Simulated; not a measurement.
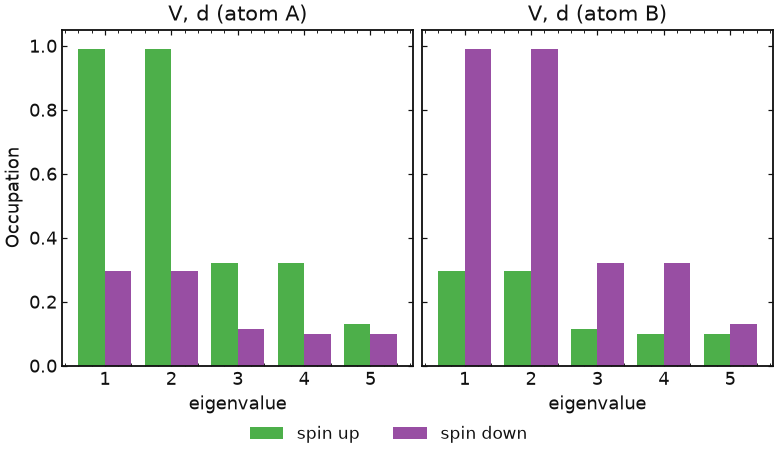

Figure made from data computed with an electronic-structure code.

Eigenvalues of the local occupation matrix of the d shell, one panel for each unlike atom (Löwdin-orthogonalised atomic projectors).

Input of the run:

```
crystal:
  lattice:
    - [2.55115332, 1.472906, 4.42239071]
    - [-2.55115332, 1.472906, 4.42239071]
    - [0.0, -2.94582187, 4.42239071]
  atoms:
    - { symbol: V, position: [0.0, 0.0, 0.0], spin: 2.0 }
    - { symbol: V, position: [0.5, 0.5, 0.5], spin: -2.0 }
    - { symbol: F, position: [0.6501, 0.8499, 0.25] }
    - { symbol: F, position: [0.25, 0.6501, 0.8499] }
    - { symbol: F, position: [0.8499, 0.25, 0.6501] }
    - { symbol: F, position: [0.3499, 0.1501, 0.75] }
    - { symbol: F, position: [0.75, 0.3499, 0.1501] }
    - { symbol: F, position: [0.1501, 0.75, 0.3499] }
kpoints:
  mp_grid: { grid: [5, 5, 5], shift: [0, 0, 0] }
  band_path:
    path:
      - [0.0, 0.0, 0.0]
      - [0.5, 0.5, 0.5]
      - [0.75938192, 0.24061808, 0.5]
      - [0.5, -0.24061808, 0.24061808]
      - [0.5, 0.0, 0.0]
      - [0.0, 0.0, 0.0]
      - [0.37030904, -0.37030904, 0.0]
      - [0.62969096, 0.0, 0.37030904]
      - [0.5, 0.0, 0.5]
      - [0.0, 0.0, 0.0]
    npoints: 6
magnetization:
  spin_polarized: true
scf:
  occupations: { method: gaussian, width: 0.0972 }
  lower_state_search: "off"
  max_iter: 200
hamiltonian:
  pseudopotentials: { kind: paw }
  xc: r2scan
  hubbard: { projectors: atomic, sites: [{ species: V, l: d, u_eff: 6.87 }] }
basis:
  ecutwfc: 500
  fft_grid_basis: typed
output:
  forces: true
  stress: true
  eigenvalues: true
  bader: true
  populations: true
  elf: true
  write_potential: true
  volumetric_format: npy
  dos:
    e_range: [-12, 8]
    de: 0.05
    projected: { site_lists: { F: [F], V: [V] } }
checkpoint:
  read: saved_state
```

Question: What configuration do these occupations show?

Answer: Counting eigenvalues over 0.6 as filled, V (atom A) has 2 filled d states (d²), 2 up and 0 down; the eigenvalues sum to 3.7; V (atom B) has 2 filled d states (d²), 0 up and 2 down; the eigenvalues sum to 3.7. The small eigenvalues come from mixing with neighbours' orbitals.

The atoms aren't at rest in this cell (largest force 0.7 eV/Å), so the relaxed material can differ. The cell is at 15 GPa in this functional.

The run behind this (8 atoms in its input) needed 1.9 min on one thread (processor not recorded). The program was a development build.
